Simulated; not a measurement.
**Run report: LaTiGe, geometry relaxation (part 1 of 3)**

The run: geometry relaxation of LaTiGe (P4/nmm, 6 atoms in the cell). Method and program: DFT r2SCAN, scalar-relativistic, plane waves, PAW, no spin polarisation.

The structure derives from a Materials Project entry. Figures and captions count atoms from 1; the log counts them from 0 in places.

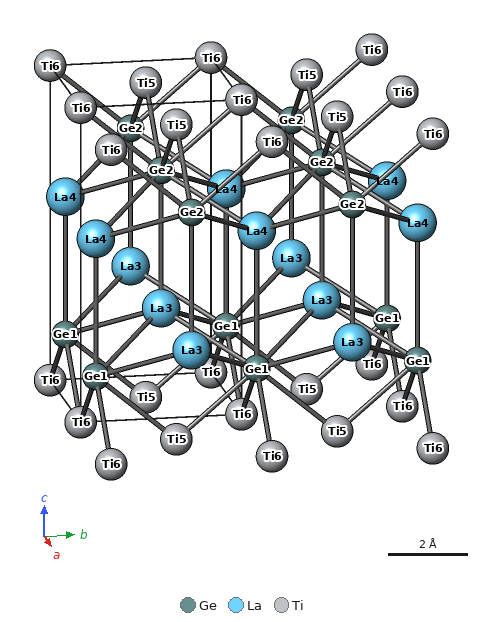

Fig. 1: The structure as given in the input (ball-and-stick view of the cell of the calculation, repeated 2 × 2 × 1, seen slightly off an axis; atoms are numbered from 1 in the order of the input). An atom can appear more than once, as a periodic image.

**Input file**
```yaml
crystal:
  lattice:
    - [4.17282813, 0.0, 0.0]
    - [0.0, 4.17282813, 0.0]
    - [0.0, 0.0, 8.30794209]
  atoms:
    - { symbol: Ge, position: [0.5, 0.0, 0.21226663] }
    - { symbol: Ge, position: [0.0, 0.5, 0.78773337] }
    - { symbol: La, position: [0.0, 0.5, 0.349881] }
    - { symbol: La, position: [0.5, 0.0, 0.650119] }
    - { symbol: Ti, position: [0.5, 0.5, 0.0] }
    - { symbol: Ti, position: [0.0, 0.0, 0.0] }
basis:
  ecutwfc: 500
kpoints:
  mp_grid: { grid: [8, 8, 4] }
hamiltonian:
  xc: r2scan
scf:
  occupations: { method: gaussian, width: 0.05 }
output:
  forces: true
  stress: true
  eigenvalues: true
  write_density: true
  write_potential: true
  elf: true
  volumetric_format: npy
relax:
  adjacent_minimum: "off"
  f_tol: 0.005
  max_steps: 80
  cell: { stress_tol: 0.05 }
```

Machine: 8 threads of Arm Neoverse V2, 24 GiB of memory available, shared host.

Command:
```bash
dft run input.yaml --threads 8 --pin off --max-ram 14336MiB --backend cpu --events-out ev --progress --plain --runs-dir out
```

**Output**
```
Engine: dft, aarch64-unknown-linux-gnu
Pseudopotentials: kind: paw
Pseudopotential: Ge, paw, valence charge 14, recommended cutoff 500 eV (meta_gga), Ge.paw
Pseudopotential: La, paw, valence charge 11, recommended cutoff 500 eV (meta_gga), La.paw
Pseudopotential: Ti, paw, valence charge 12, recommended cutoff 500 eV (meta_gga), Ti.paw
Functional definition: r2SCAN
  parameter k0 = 0.174
  parameter k1 = 0.065
  parameter a1 = 4.9479
  exchange = r2scan_x(k0 = k0, k1 = k1, a1 = a1)
  correlation = r2scan_c
Crystal: 6 atoms, lattice volume = 144.662 Å³
Basis set: ecut = 500 eV, 3679 PW (Γ), exchange–correlation on 128×128×256 points (64 copies of the dense FFT grid, shifted against one another)
Bands: 45, of which v1, the nominal top of the filled ones, is band 37 counted from 1 (36 counted from 0)
Symmetry: 16 space group operations
Space group: P4/nmm (ITA 129), of the structure as read, at distance tolerance 5.2e-5 Å
k-points: 45 of 256
Non-local potential: Ge, projectors of the file, l = 0: 2, l = 1: 2, l = 2: 3, l = 3: 1
Non-local potential: La, projectors of the file, l = 0: 3, l = 1: 2, l = 2: 2, l = 3: 3
Non-local potential: Ti, projectors of the file, l = 0: 3, l = 1: 2, l = 2: 3, l = 3: 1
PAW form: soft (Blöchl's): semilocal exchange-correlation on the pseudo side does not see the compensation charge
PAW frozen core: Ge, regenerated for the run's functional (the file was generated under x = pbe(κ = 0.804, μ = 0.2195149727645171), c = pbe(β = 0.06672455060314922))
PAW frozen core: La, regenerated for the run's functional (the file was generated under x = pbe(κ = 0.804, μ = 0.2195149727645171), c = pbe(β = 0.06672455060314922))
PAW frozen core: Ti, regenerated for the run's functional (the file was generated under x = pbe(κ = 0.804, μ = 0.2195149727645171), c = pbe(β = 0.06672455060314922))
PAW one-centre angular grid: Ge, 590 points (default); XC on 160 Gauss nodes
PAW one-centre angular grid: La, 974 points (default); XC on 160 Gauss nodes
PAW one-centre angular grid: Ti, 590 points (default); XC on 160 Gauss nodes
Initial density: superposition of atomic densities (neutral atoms: chi_scale 0, normalization atom), corrected by the library's trained network
Initial wavefunctions: pseudopotential atomic-orbital guess
Functional: x = r2scan, c = r2scan; τ floored in thin density (d = 2e-4 eV/Å³)
SCF iter   1: F=—  HF=-26147.830551 eV  |F-HF|=—  |Δ(HF+E_count)|=         —  Δρ=1.37e-2  dr2=3.74e-1  dr2_τ=3.05e-2  ethr=1.77e-3  ⟨swp⟩=7.0  Hψ=8820  notcnv=0  defer=4
preconditioner: auto → Kerker (q_TF=auto, 2.440 Å⁻¹)  [metal: Δε(μ)=0.009 eV  Ē_g=9.247 eV  σ=0.050 eV  W_gap=0.10  n_scr=38 (ndim 8)  ℏωp=18.0 eV  f_vac=0.000  D(μ)=9.94/eV (n_scr^D=116)]
SCF iter   2: F=—  HF=-26147.991865 eV  |F-HF|=—  |Δ(HF+E_count)|=   1.61e-1  Δρ=1.20e-2  dr2=1.27e0  dr2_τ=1.91e-2  ethr=5.05e-4  ⟨swp⟩=3.6  Hψ=4511  notcnv=0  defer=99  recentre
SCF iter   3: F=—  HF=-26147.954518 eV  |F-HF|=—  |Δ(HF+E_count)|=   3.73e-2  Δρ=5.57e-3  dr2=1.00e-1  dr2_τ=9.83e-4  ethr=5.05e-4  ⟨swp⟩=3.5  Hψ=2677  notcnv=0  defer=99
SCF iter   4: F=—  HF=-26147.942090 eV  |F-HF|=—  |Δ(HF+E_count)|=   1.24e-2  Δρ=1.24e-3  dr2=1.39e-3  dr2_τ=1.81e-4  ethr=1.35e-4  ⟨swp⟩=4.0  Hψ=3367  notcnv=0  defer=101
SCF iter   5: F=—  HF=-26147.942088 eV  |F-HF|=—  |Δ(HF+E_count)|=   1.87e-6  Δρ=7.40e-4  dr2=2.01e-3  dr2_τ=1.95e-5  ethr=1.88e-6  ⟨swp⟩=2.9  Hψ=3720  notcnv=0  defer=107
SCF iter   6: F=—  HF=-26147.942239 eV  |F-HF|=—  |Δ(HF+E_count)|=   1.51e-4  Δρ=3.06e-4  dr2=1.55e-4  dr2_τ=1.67e-6  ethr=1.88e-6  ⟨swp⟩=2.2  Hψ=2728  notcnv=0  defer=107
SCF iter   7: F=—  HF=-26147.942368 eV  |F-HF|=—  |Δ(HF+E_count)|=   1.29e-4  Δρ=1.89e-4  dr2=1.77e-4  dr2_τ=1.26e-6  ethr=2.09e-7  ⟨swp⟩=2.0  Hψ=2877  notcnv=0  defer=107
SCF iter   8: F=—  HF=-26147.942391 eV  |F-HF|=—  |Δ(HF+E_count)|=   2.32e-5  Δρ=1.21e-4  dr2=1.13e-4  dr2_τ=7.46e-7  ethr=2.09e-7  ⟨swp⟩=2.0  Hψ=2231  notcnv=0  defer=107
SCF iter   9: F=—  HF=-26147.942391 eV  |F-HF|=—  |Δ(HF+E_count)|=   5.71e-7  Δρ=1.22e-5  dr2=1.27e-6  dr2_τ=4.61e-9  ethr=1.52e-7  ⟨swp⟩=1.3  Hψ=1939  notcnv=0  defer=107
SCF iter  10: F=—  HF=-26147.942497 eV  |F-HF|=—  |Δ(HF+E_count)|=   1.05e-4  Δρ=3.90e-6  dr2=7.28e-8  dr2_τ=9.38e-10  ethr=1.35e-10  ⟨swp⟩=17.0  Hψ=17543  notcnv=0
SCF iter  11: F=-26147.942497 eV  HF=-26147.942497 eV  |F-HF|=4.21e-8  |Δ(HF+E_count)|=   1.13e-8  Δρ=3.07e-6  dr2=4.57e-8  dr2_τ=6.43e-10  ethr=9.83e-11  ⟨swp⟩=6.2  Hψ=13425  notcnv=0
SCF 1 converged in 11 iterations: F = -26147.942497 eV  dr2 = 4.57e-8
  greatest PAW one-centre occupation: 1.001 electrons in one spin orbital (limit 2), on the Ti atom at site 5 (counted from 0), in its partial waves of l = 1
relax step   1: F+E_penalty+E_count = -26147.94249691 eV  Δ(F+E_penalty+E_count) = +0.000e0 eV  max|allowed force component| = 3.087e-1 eV/Å  Δτ_max = 0.0000 Å  P = -2.467 GPa  Ω = 144.662 Å³  (11 SCF iters, dr2 threshold 1.00e-7 eV, accepted)
Crystal: 6 atoms, lattice volume = 137.875 Å³
Basis set: ecut = 500 eV, 3509 PW (Γ), exchange–correlation on 128×128×256 points (64 copies of the dense FFT grid, shifted against one another)
Initial density: handed on by an earlier stage of this run
Initial wavefunctions: those handed on with the density
iter 1 solved again at ethr=1.59e-3 eV; its pass at ethr=3.10e-3 eV (dr2=1.17e0 eV) is discarded
SCF iter   1: F=—  HF=-26147.819228 eV  |F-HF|=—  |Δ(HF+E_count)|=         —  Δρ=1.13e-2  dr2=1.18e0  dr2_τ=1.06e-1  ethr=1.59e-3  ⟨swp⟩=1.1  Hψ=11544  notcnv=0
preconditioner: auto → Kerker (q_TF=auto, 2.460 Å⁻¹)  [metal: Δε(μ)=0.011 eV  Ē_g=9.184 eV  σ=0.050 eV  W_gap=0.12  n_scr=38 (ndim 8)  ℏωp=18.4 eV  f_vac=0.000  D(μ)=7.45/eV (n_scr^D=60)]
SCF iter   2: F=—  HF=-26148.002405 eV  |F-HF|=—  |Δ(HF+E_count)|=   1.83e-1  Δρ=1.12e-2  dr2=3.86e-1  dr2_τ=2.29e-2  ethr=1.59e-3  ⟨swp⟩=4.0  Hψ=3454  notcnv=0  defer=13
SCF iter   3: F=—  HF=-26147.988941 eV  |F-HF|=—  |Δ(HF+E_count)|=   1.35e-2  Δρ=2.55e-3  dr2=7.19e-2  dr2_τ=4.18e-4  ethr=5.22e-4  ⟨swp⟩=3.3  Hψ=2859  notcnv=0  defer=75
SCF iter   4: F=—  HF=-26147.983055 eV  |F-HF|=—  |Δ(HF+E_count)|=   5.89e-3  Δρ=1.11e-3  dr2=3.54e-3  dr2_τ=1.49e-4  ethr=9.71e-5  ⟨swp⟩=2.1  Hψ=3272  notcnv=0  defer=111
SCF iter   5: F=—  HF=-26147.983293 eV  |F-HF|=—  |Δ(HF+E_count)|=   2.38e-4  Δρ=4.28e-4  dr2=4.51e-4  dr2_τ=3.87e-6  ethr=4.78e-6  ⟨swp⟩=2.0  Hψ=2733  notcnv=0  defer=111
SCF iter   6: F=—  HF=-26147.983453 eV  |F-HF|=—  |Δ(HF+E_count)|=   1.60e-4  Δρ=1.46e-4  dr2=8.94e-5  dr2_τ=8.59e-7  ethr=6.09e-7  ⟨swp⟩=2.0  Hψ=2840  notcnv=0  defer=112
SCF iter   7: F=—  HF=-26147.983468 eV  |F-HF|=—  |Δ(HF+E_count)|=   1.49e-5  Δρ=4.96e-5  dr2=6.35e-6  dr2_τ=5.15e-8  ethr=1.21e-7  ⟨swp⟩=2.4  Hψ=2914  notcnv=0  defer=112
SCF iter   8: F=—  HF=-26147.983470 eV  |F-HF|=—  |Δ(HF+E_count)|=   2.28e-6  Δρ=2.69e-5  dr2=1.82e-6  dr2_τ=2.89e-8  ethr=8.58e-9  ⟨swp⟩=2.0  Hψ=3142  notcnv=0  defer=112
SCF iter   9: F=-26147.983471 eV  HF=-26147.983471 eV  |F-HF|=4.40e-8  |Δ(HF+E_count)|=   4.06e-7  Δρ=8.08e-6  dr2=1.76e-7  dr2_τ=3.42e-9  ethr=8.11e-10  ⟨swp⟩=16.6  Hψ=19551  notcnv=0
the search or the solves at the SCF's close seem to have found levels that the self-consistency loop had missed (the run counts 1). By its estimate they hold under 1e-12 electrons; where the run keeps them, the occupations were computed again with them
SCF 2 converged in 9 iterations: F = -26147.983471 eV  dr2 = 1.76e-7
relax step   2: F+E_penalty+E_count = -26147.98347062 eV  Δ(F+E_penalty+E_count) = -4.097e-2 eV  max|allowed force component| = 2.693e-1 eV/Å  Δτ_max = 0.0535 Å  P = +1.815 GPa  Ω = 137.875 Å³  energy of the carried Pulay correction = +2.426e-3 eV  (9 SCF iters, dr2 threshold 6.00e-7 eV, accepted)
Crystal: 6 atoms, lattice volume = 140.355 Å³
Basis set: ecut = 500 eV, 3557 PW (Γ), exchange–correlation on 128×128×256 points (64 copies of the dense FFT grid, shifted against one another)
iter 1 solved again at ethr=2.68e-4 eV; its pass at ethr=3.10e-3 eV (dr2=1.99e-1 eV) is discarded
SCF iter   1: F=—  HF=-26147.978344 eV  |F-HF|=—  |Δ(HF+E_count)|=         —  Δρ=4.35e-3  dr2=1.94e-1  dr2_τ=1.59e-2  ethr=2.68e-4  ⟨swp⟩=1.1  Hψ=11163  notcnv=0
preconditioner: auto → Kerker (q_TF=auto, 2.452 Å⁻¹)  [metal: Δε(μ)=0.027 eV  Ē_g=9.170 eV  σ=0.050 eV  W_gap=0.29  n_scr=38 (ndim 8)  ℏωp=18.3 eV  f_vac=0.000  D(μ)=8.15/eV (n_scr^D=76)]
SCF iter   2: F=—  HF=-26148.009330 eV  |F-HF|=—  |Δ(HF+E_count)|=   3.10e-2  Δρ=4.40e-3  dr2=5.77e-2  dr2_τ=3.45e-3  ethr=2.62e-4  ⟨swp⟩=4.0  Hψ=3038  notcnv=0  defer=3
SCF iter   3: F=—  HF=-26148.007572 eV  |F-HF|=—  |Δ(HF+E_count)|=   1.76e-3  Δρ=1.09e-3  dr2=1.45e-2  dr2_τ=1.05e-4  ethr=7.79e-5  ⟨swp⟩=3.4  Hψ=2882  notcnv=0  defer=7
SCF iter   4: F=—  HF=-26148.006594 eV  |F-HF|=—  |Δ(HF+E_count)|=   9.78e-4  Δρ=5.45e-4  dr2=8.29e-4  dr2_τ=1.72e-5  ethr=1.96e-5  ⟨swp⟩=1.4  Hψ=2107  notcnv=0  defer=7
SCF iter   5: F=—  HF=-26148.006506 eV  |F-HF|=—  |Δ(HF+E_count)|=   8.76e-5  Δρ=1.73e-4  dr2=9.69e-5  dr2_τ=9.10e-7  ethr=1.12e-6  ⟨swp⟩=2.0  Hψ=3151  notcnv=0  defer=7
SCF iter   6: F=—  HF=-26148.006631 eV  |F-HF|=—  |Δ(HF+E_count)|=   1.24e-4  Δρ=5.76e-5  dr2=7.91e-6  dr2_τ=7.59e-8  ethr=1.31e-7  ⟨swp⟩=2.0  Hψ=2953  notcnv=0  defer=7
SCF iter   7: F=—  HF=-26148.006632 eV  |F-HF|=—  |Δ(HF+E_count)|=   1.53e-6  Δρ=3.04e-5  dr2=2.50e-6  dr2_τ=4.08e-8  ethr=1.07e-8  ⟨swp⟩=2.1  Hψ=3214  notcnv=0  defer=7
SCF iter   8: F=-26148.006633 eV  HF=-26148.006633 eV  |F-HF|=1.93e-7  |Δ(HF+E_count)|=   9.69e-7  Δρ=1.14e-5  dr2=3.76e-7  dr2_τ=8.01e-9  ethr=8.11e-10  ⟨swp⟩=11.1  Hψ=16752  notcnv=0
SCF 3 converged in 8 iterations: F = -26148.006633 eV  dr2 = 3.76e-7
relax step   3: F+E_penalty+E_count = -26148.00663294 eV  Δ(F+E_penalty+E_count) = -2.316e-2 eV  max|allowed force component| = 7.284e-2 eV/Å  Δτ_max = 0.0239 Å  P = -0.037 GPa  Ω = 140.355 Å³  energy of the carried Pulay correction = +1.525e-3 eV  (8 SCF iters, dr2 threshold 6.00e-7 eV, accepted)
Crystal: 6 atoms, lattice volume = 140.128 Å³
Basis set: ecut = 500 eV, 3549 PW (Γ), exchange–correlation on 128×128×256 points (64 copies of the dense FFT grid, shifted against one another)
iter 1 solved again at ethr=1.02e-4 eV; its pass at ethr=3.10e-3 eV (dr2=7.57e-2 eV) is discarded
SCF iter   1: F=—  HF=-26148.003849 eV  |F-HF|=—  |Δ(HF+E_count)|=         —  Δρ=2.84e-3  dr2=7.46e-2  dr2_τ=4.08e-3  ethr=1.02e-4  ⟨swp⟩=1.2  Hψ=10845  notcnv=0
preconditioner: auto → Kerker (q_TF=auto, 2.453 Å⁻¹)  [metal: Δε(μ)=0.010 eV  Ē_g=9.173 eV  σ=0.050 eV  W_gap=0.12  n_scr=38 (ndim 8)  ℏωp=18.3 eV  f_vac=0.000  D(μ)=8.28/eV (n_scr^D=76)]
SCF iter   2: F=—  HF=-26148.013111 eV  |F-HF|=—  |Δ(HF+E_count)|=   9.26e-3  Δρ=2.93e-3  dr2=2.59e-2  dr2_τ=1.46e-3  ethr=1.01e-4  ⟨swp⟩=3.6  Hψ=2894  notcnv=0
SCF iter   3: F=—  HF=-26148.012186 eV  |F-HF|=—  |Δ(HF+E_count)|=   9.25e-4  Δρ=7.09e-4  dr2=3.53e-3  dr2_τ=3.28e-5  ethr=3.50e-5  ⟨swp⟩=2.8  Hψ=2687  notcnv=0
SCF iter   4: F=—  HF=-26148.011843 eV  |F-HF|=—  |Δ(HF+E_count)|=   3.43e-4  Δρ=2.44e-4  dr2=3.10e-4  dr2_τ=3.06e-6  ethr=4.77e-6  ⟨swp⟩=2.0  Hψ=2268  notcnv=0
SCF iter   5: F=—  HF=-26148.011938 eV  |F-HF|=—  |Δ(HF+E_count)|=   9.51e-5  Δρ=9.83e-5  dr2=2.36e-5  dr2_τ=6.83e-7  ethr=4.19e-7  ⟨swp⟩=2.0  Hψ=2866  notcnv=0
SCF iter   6: F=—  HF=-26148.011944 eV  |F-HF|=—  |Δ(HF+E_count)|=   5.31e-6  Δρ=2.76e-5  dr2=1.16e-6  dr2_τ=2.47e-8  ethr=3.19e-8  ⟨swp⟩=2.0  Hψ=3201  notcnv=0
SCF iter   7: F=-26148.011944 eV  HF=-26148.011944 eV  |F-HF|=1.91e-8  |Δ(HF+E_count)|=   2.04e-7  Δρ=1.33e-5  dr2=3.19e-7  dr2_τ=1.06e-8  ethr=8.11e-10  ⟨swp⟩=13.7  Hψ=19396  notcnv=0
SCF 4 converged in 7 iterations: F = -26148.011944 eV  dr2 = 3.19e-7
relax step   4: F+E_penalty+E_count = -26148.01194389 eV  Δ(F+E_penalty+E_count) = -5.311e-3 eV  max|allowed force component| = 2.873e-2 eV/Å  Δτ_max = 0.0175 Å  P = -0.164 GPa  Ω = 140.128 Å³  energy of the carried Pulay correction = +1.607e-3 eV  (7 SCF iters, dr2 threshold 6.00e-7 eV, accepted)
Crystal: 6 atoms, lattice volume = 139.364 Å³
iter 1 solved again at ethr=1.26e-4 eV; its pass at ethr=3.10e-3 eV (dr2=9.34e-2 eV) is discarded
SCF iter   1: F=—  HF=-26148.004004 eV  |F-HF|=—  |Δ(HF+E_count)|=         —  Δρ=3.19e-3  dr2=9.31e-2  dr2_τ=4.45e-3  ethr=1.26e-4  ⟨swp⟩=1.3  Hψ=10582  notcnv=0
preconditioner: auto → Kerker (q_TF=auto, 2.455 Å⁻¹)  [metal: Δε(μ)=0.009 eV  Ē_g=9.173 eV  σ=0.050 eV  W_gap=0.11  n_scr=38 (ndim 8)  ℏωp=18.3 eV  f_vac=0.000  D(μ)=8.28/eV (n_scr^D=76)]
SCF iter   2: F=—  HF=-26148.015211 eV  |F-HF|=—  |Δ(HF+E_count)|=   1.12e-2  Δρ=3.32e-3  dr2=3.33e-2  dr2_τ=1.87e-3  ethr=1.26e-4  ⟨swp⟩=3.7  Hψ=2945  notcnv=0
SCF iter   3: F=—  HF=-26148.013943 eV  |F-HF|=—  |Δ(HF+E_count)|=   1.27e-3  Δρ=8.03e-4  dr2=2.97e-3  dr2_τ=3.22e-5  ethr=4.50e-5  ⟨swp⟩=2.9  Hψ=2677  notcnv=0
SCF iter   4: F=—  HF=-26148.013558 eV  |F-HF|=—  |Δ(HF+E_count)|=   3.84e-4  Δρ=2.25e-4  dr2=2.87e-4  dr2_τ=2.41e-6  ethr=4.02e-6  ⟨swp⟩=2.0  Hψ=2521  notcnv=0
SCF iter   5: F=—  HF=-26148.013648 eV  |F-HF|=—  |Δ(HF+E_count)|=   8.94e-5  Δρ=9.45e-5  dr2=1.72e-5  dr2_τ=6.21e-7  ethr=3.88e-7  ⟨swp⟩=2.1  Hψ=3131  notcnv=0
SCF iter   6: F=—  HF=-26148.013653 eV  |F-HF|=—  |Δ(HF+E_count)|=   5.34e-6  Δρ=2.94e-5  dr2=1.02e-6  dr2_τ=3.42e-8  ethr=2.32e-8  ⟨swp⟩=2.0  Hψ=3252  notcnv=0
SCF iter   7: F=-26148.013653 eV  HF=-26148.013653 eV  |F-HF|=1.28e-8  |Δ(HF+E_count)|=   7.76e-8  Δρ=1.30e-5  dr2=3.18e-7  dr2_τ=9.72e-9  ethr=4.85e-10  ⟨swp⟩=13.8  Hψ=19292  notcnv=0
SCF 5 converged in 7 iterations: F = -26148.013653 eV  dr2 = 3.18e-7
relax step   5: F+E_penalty+E_count = -26148.01365308 eV  Δ(F+E_penalty+E_count) = -1.709e-3 eV  max|allowed force component| = 2.154e-2 eV/Å  Δτ_max = 0.0195 Å  P = -0.004 GPa  Ω = 139.364 Å³  energy of the carried Pulay correction = +1.883e-3 eV  (7 SCF iters, dr2 threshold 3.59e-7 eV, accepted)
Crystal: 6 atoms, lattice volume = 139.469 Å³
Basis set: ecut = 500 eV, 3517 PW (Γ), exchange–correlation on 128×128×256 points (64 copies of the dense FFT grid, shifted against one another)
iter 1 solved again at ethr=8.76e-6 eV; its pass at ethr=3.10e-3 eV (dr2=6.48e-3 eV) is discarded
SCF iter   1: F=—  HF=-26148.013208 eV  |F-HF|=—  |Δ(HF+E_count)|=         —  Δρ=8.46e-4  dr2=6.48e-3  dr2_τ=2.56e-4  ethr=8.76e-6  ⟨swp⟩=1.1  Hψ=8990  notcnv=0
preconditioner: auto → Kerker (q_TF=auto, 2.455 Å⁻¹)  [metal: Δε(μ)=0.007 eV  Ē_g=9.158 eV  σ=0.050 eV  W_gap=0.07  n_scr=38 (ndim 8)  ℏωp=18.3 eV  f_vac=0.000  D(μ)=8.42/eV (n_scr^D=76)]
SCF iter   2: F=—  HF=-26148.013731 eV  |F-HF|=—  |Δ(HF+E_count)|=   5.23e-4  Δρ=8.58e-4  dr2=2.22e-3  dr2_τ=1.30e-4  ethr=8.75e-6  ⟨swp⟩=2.2  Hψ=2499  notcnv=0
SCF iter   3: F=—  HF=-26148.013648 eV  |F-HF|=—  |Δ(HF+E_count)|=   8.29e-5  Δρ=1.93e-4  dr2=1.97e-4  dr2_τ=1.77e-6  ethr=3.00e-6  ⟨swp⟩=2.0  Hψ=2233  notcnv=0
SCF iter   4: F=—  HF=-26148.013618 eV  |F-HF|=—  |Δ(HF+E_count)|=   2.97e-5  Δρ=5.13e-5  dr2=9.23e-6  dr2_τ=1.18e-7  ethr=2.66e-7  ⟨swp⟩=2.0  Hψ=2413  notcnv=0
SCF iter   5: F=—  HF=-26148.013723 eV  |F-HF|=—  |Δ(HF+E_count)|=   1.04e-4  Δρ=2.00e-5  dr2=8.69e-7  dr2_τ=2.77e-8  ethr=1.25e-8  ⟨swp⟩=2.0  Hψ=3021  notcnv=0
SCF iter   6: F=—  HF=-26148.013723 eV  |F-HF|=—  |Δ(HF+E_count)|=   1.90e-7  Δρ=7.16e-6  dr2=9.21e-8  dr2_τ=2.26e-9  ethr=1.17e-9  ⟨swp⟩=2.0  Hψ=3250  notcnv=0
SCF iter   7: F=-26148.013723 eV  HF=-26148.013723 eV  |F-HF|=2.63e-9  |Δ(HF+E_count)|=   7.77e-9  Δρ=3.27e-6  dr2=2.01e-8  dr2_τ=4.51e-10  ethr=3.92e-11  ⟨swp⟩=11.1  Hψ=14824  notcnv=0
SCF 6 converged in 7 iterations: F = -26148.013723 eV  dr2 = 2.01e-8
relax step   6: F+E_penalty+E_count = -26148.01372300 eV  Δ(F+E_penalty+E_count) = -6.992e-5 eV  max|allowed force component| = 7.517e-3 eV/Å  Δτ_max = 0.0047 Å  P = +0.008 GPa  Ω = 139.469 Å³  energy of the carried Pulay correction = +1.845e-3 eV  (7 SCF iters, dr2 threshold 2.90e-8 eV, accepted)
Crystal: 6 atoms, lattice volume = 139.477 Å³
iter 1 solved again at ethr=1.25e-7 eV; its pass at ethr=3.10e-3 eV (dr2=9.22e-5 eV) is discarded
```

Timing: the r2SCAN cell relaxation behind this (6 atoms in its input) needed 54 s of wall time on 8 threads of Arm Neoverse V2. The machine was shared with other jobs. The program was a development build.
